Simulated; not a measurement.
Run report: SnSe, single-point calculation

System: SnSe (2 atoms in the cell).
Method: DFT, PBE, plane waves, PAW, no spin polarisation.

The structure derives from a Materials Project entry.

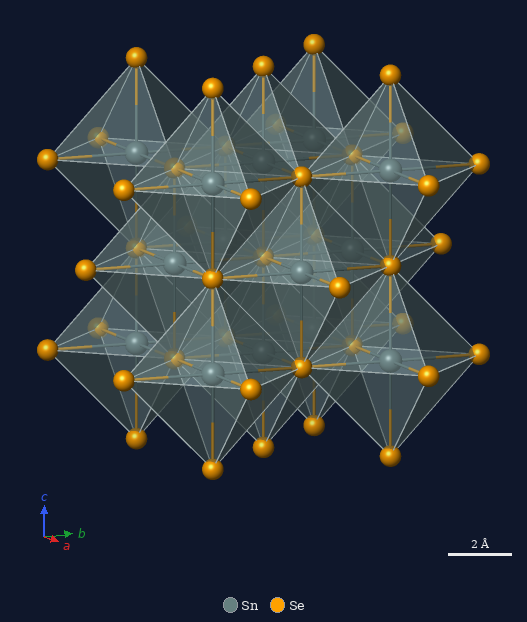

**Figure 1.** The input geometry (polyhedral view of the cell 4 times as large as that of the calculation, set on its symmetry axes, seen slightly off an axis; polyhedra are completed across the faces of the cell).

The input:
```yaml
crystal:
  lattice:
    - [0.0, 3.0769213847, 3.0769213847]
    - [3.0769213847, 0.0, 3.0769213847]
    - [3.0769213847, 3.0769213847, 0.0]
  atoms:
    - { symbol: Sn, position: [0.0, 0.0, 0.0] }
    - { symbol: Se, position: [0.5, 0.5, 0.5] }
basis:
  ecutwfc: "500 eV"
  ecutrho_ratio: 9
kpoints:
  mp_grid: { grid: [10, 10, 10] }
hamiltonian:
  xc: pbe
scf:
  occupations: { method: gaussian, width: 0.02 }
output:
  forces: true
  eigenvalues: true
  stress: true
```

Launch command:
```bash
dft run input.yaml --threads 1 --pin off --max-ram 2560MiB --backend cpu --events-out ev --progress --plain --runs-dir out
```

What the program printed:
```
Engine: dft, x86_64-unknown-linux-gnu
Pseudopotentials: kind: paw
Pseudopotential: Sn, paw, valence charge 14, recommended cutoff 420 eV (normal), Sn.paw
Pseudopotential: Se, paw, valence charge 16, recommended cutoff 420 eV (normal), Se.paw
Functional definition: PBE
  parameter kappa = 0.804
  parameter beta = 0.06672455060314922
  exchange = pbe_x(kappa = kappa, mu = beta*pi^2/3)
  correlation = pbe_c(beta = beta)
Crystal: 2 atoms, lattice volume = 58.261 Å³
Basis set: ecut = 500 eV, 1459 PW (Γ), exchange–correlation on 96×96×96 points (8 copies of the dense FFT grid, shifted against one another)
Bands: 19, of which v1, the nominal top of the filled ones, is band 15 counted from 1 (14 counted from 0)
Symmetry: 48 space group operations
Space group: Fm-3m (ITA 225), of the structure as read, at distance tolerance 3.9e-5 Å
k-points: 47 of 1000
Non-local potential: Sn, projectors of the file, l = 0: 2, l = 1: 2, l = 2: 2, l = 3: 2
Non-local potential: Se, projectors of the file, l = 0: 2, l = 1: 2, l = 2: 3, l = 3: 1
PAW form: soft (Blöchl's): semilocal exchange-correlation on the pseudo side does not see the compensation charge
PAW one-centre angular grid: Sn, 590 points (default); XC on 64 Gauss nodes
PAW one-centre angular grid: Se, 590 points (default); XC on 64 Gauss nodes
Initial density: superposition of atomic densities (neutral atoms: chi_scale 0, normalization atom), corrected by the library's trained network
Initial wavefunctions: pseudopotential atomic-orbital guess
Functional: x = pbe(κ = 0.804, μ = 0.2195149727645171), c = pbe(β = 0.06672455060314922)
SCF iter   1: F=—  HF=-11494.144346 eV  |F-HF|=—  |Δ(HF+E_count)|=         —  Δρ=5.63e-4  dr2=1.65e-4  ethr=1.77e-3  ⟨swp⟩=6.2  Hψ=4439  notcnv=0
preconditioner: auto → none  [insulator: Δε(μ)=0.310 eV  Ē_g=17.192 eV  σ=0.020 eV  W_gap=1.00  n_scr=14 (ndim 8)  ℏωp=21.8 eV  f_vac=0.023  D(μ)=0.00/eV (n_scr^D=0)  ε∞_Penn≈2.6]
SCF iter   2: F=—  HF=-11494.143361 eV  |F-HF|=—  |Δ(HF+E_count)|=   9.84e-4  Δρ=4.05e-4  dr2=5.09e-5  ethr=5.51e-7  ⟨swp⟩=3.0  Hψ=2129  notcnv=0
SCF iter   3: F=—  HF=-11494.143364 eV  |F-HF|=—  |Δ(HF+E_count)|=   2.71e-6  Δρ=1.97e-4  dr2=1.10e-5  ethr=1.70e-7  ⟨swp⟩=2.0  Hψ=1598  notcnv=0
SCF iter   4: F=—  HF=-11494.143383 eV  |F-HF|=—  |Δ(HF+E_count)|=   1.94e-5  Δρ=7.26e-5  dr2=2.93e-6  ethr=3.67e-8  ⟨swp⟩=2.0  Hψ=1598  notcnv=0
SCF iter   5: F=—  HF=-11494.143382 eV  |F-HF|=—  |Δ(HF+E_count)|=   1.63e-6  Δρ=3.43e-5  dr2=6.65e-7  ethr=9.75e-9  ⟨swp⟩=2.0  Hψ=1275  notcnv=0
SCF iter   6: F=-11494.143381 eV  HF=-11494.143381 eV  |F-HF|=1.01e-7  |Δ(HF+E_count)|=   3.94e-7  Δρ=1.14e-5  dr2=6.51e-8  ethr=3.33e-10  ⟨swp⟩=3.0  Hψ=3833  notcnv=0
SCF 1 converged in 6 iterations: F = -11494.143381 eV  dr2 = 6.51e-8
  greatest PAW one-centre occupation: 1.000 electrons in one spin orbital (limit 2), on the Se atom at site 1 (counted from 0), in its partial waves of l = 2
```

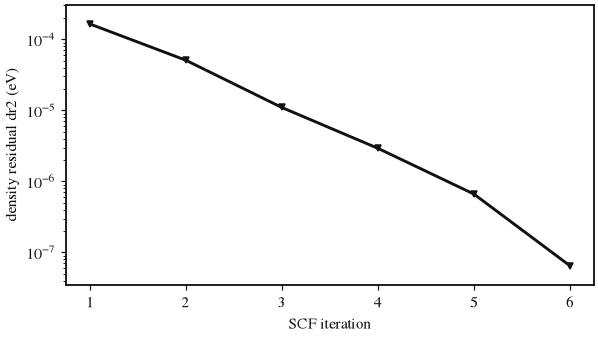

**Figure 2.** Convergence of the self-consistent field: density residual dr2 against the SCF iteration. The residual falls at every step.

```
SCF converged after 6 iterations
Free energy (F): -11494.143381 eV
Harris-Foulkes:  -11494.143381 eV  (|F-HF|=1.01e-7)
Internal energy: -11494.143381 eV  (E = F + TS)
E sigma→0 (E₀):  -11494.143381 eV
Fermi energy:    8.348706 eV
--- Per-component energies (eV) ---
  E_band       = -500.657524
  E_kinetic    = 301.588049
  E_local      = -3431.800688  (includes V_loc(G=0)·N_el)
  E_nonlocal   = -628.598828
  E_hartree    = 1791.143823
  E_xc         = -486.877939
  E_vxc        = -193.828116  (∫ρ·V_xc dr)
  E_paw        = -6043.817067  (= ΣΔE_a)
  E_vpaw       = -130.288608  (= ΣTr[D̂ρ^β])
  E_aug_tail   = 0.000008  (compensation charges beyond the density's cutoff)
  E_ewald      = -2995.780739
  E_smearing   = -0.000000  (= −TS)
  E_closure    = -0.000000  (closes the sum)
  Σ components = -11494.143381   (vs F -11494.143381, Δ=0.00e0)
--- Forces (eV/Å), atoms counted from 1 ---
  atom   1  Sn    -0.00000000     0.00000000    -0.00000000
  atom   2  Se     0.00000000    -0.00000000     0.00000000
  max |Σ_I F_I| component: 2.10e-29 eV/Å
--- Stress (GPa, compression-positive) ---
       -2.013498      -0.000000      -0.000000
        0.000000      -2.013498       0.000000
        0.000000      -0.000000      -2.013498
  P = ⅓ Tr σ = -2.0135 GPa (-20.135 kbar)
--- Band table (eV; the first three rows and the last of 47) ---
  k-point 0: bands = ["-39.3526", "-39.3526", "-39.3513", "-39.3513", "-39.3513", "-13.4854", "-13.4854", "-13.4854", "-13.4804", "-13.4804", "-5.2858", "2.8844", "6.1496", "6.1496", "6.1496", "12.2221", "12.2221", "12.2221", "14.0992"]
  k-point 1: bands = ["-39.3526", "-39.3526", "-39.3513", "-39.3513", "-39.3513", "-13.4852", "-13.4848", "-13.4848", "-13.4806", "-13.4806", "-5.2241", "2.5839", "6.1617", "6.1617", "6.3858", "11.6688", "11.7836", "11.7836", "14.0590"]
  k-point 2: bands = ["-39.3526", "-39.3526", "-39.3513", "-39.3513", "-39.3513", "-13.4847", "-13.4845", "-13.4845", "-13.4800", "-13.4800", "-5.0515", "1.9116", "6.2015", "6.2015", "6.8787", "10.6673", "10.9498", "10.9498", "14.1360"]
  k-point 46: bands = ["-39.3526", "-39.3526", "-39.3513", "-39.3513", "-39.3512", "-13.4944", "-13.4841", "-13.4789", "-13.4785", "-13.4723", "-4.2473", "1.4633", "3.6029", "4.1050", "6.9532", "10.0463", "12.4320", "13.0608", "14.3925"]
```

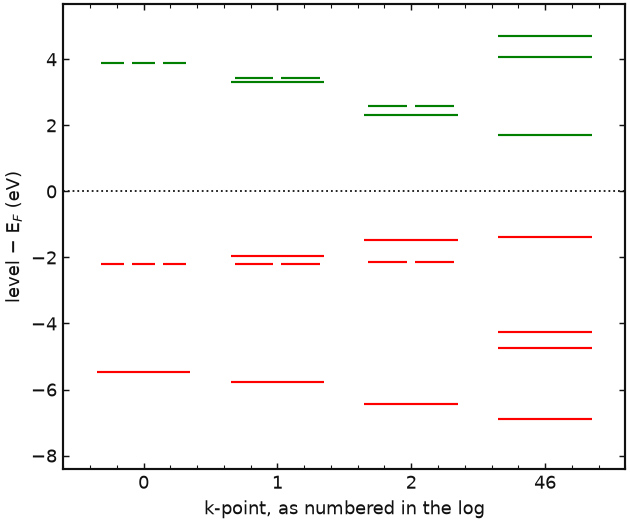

**Figure 3.** Kohn–Sham levels near the Fermi level (dotted) at the few k-points that the log prints; levels within 0.02 eV of each other stand side by side. Among these points the highest filled and lowest empty levels are 3.09 eV apart; the gap on the full mesh, 0.31 eV, has an edge at a point that isn't printed.

Key numbers:

- outcome: converged
- space group (tolerance 0.01 Å): Fm-3m (225)
- electrons treated: 30
- free energy: −11494.1434 eV
- Fermi energy: 8.349 eV
- gap on the k-point mesh: 0.31 eV
- pressure: −2.01 GPa
- largest force (length of the vector): under 0.001 eV/Å
- hardware: 1 thread of Intel Xeon @ 2.50GHz (Skylake/Cascade Lake), 64 GiB of memory available, shared host
- wall time: 4.2 s
- peak memory: 0.52 GiB

Remarks:

Settings chosen away from the usual ones: basis.ecutrho_ratio set to 9; basis.ecutwfc set to 500 eV (from 420).
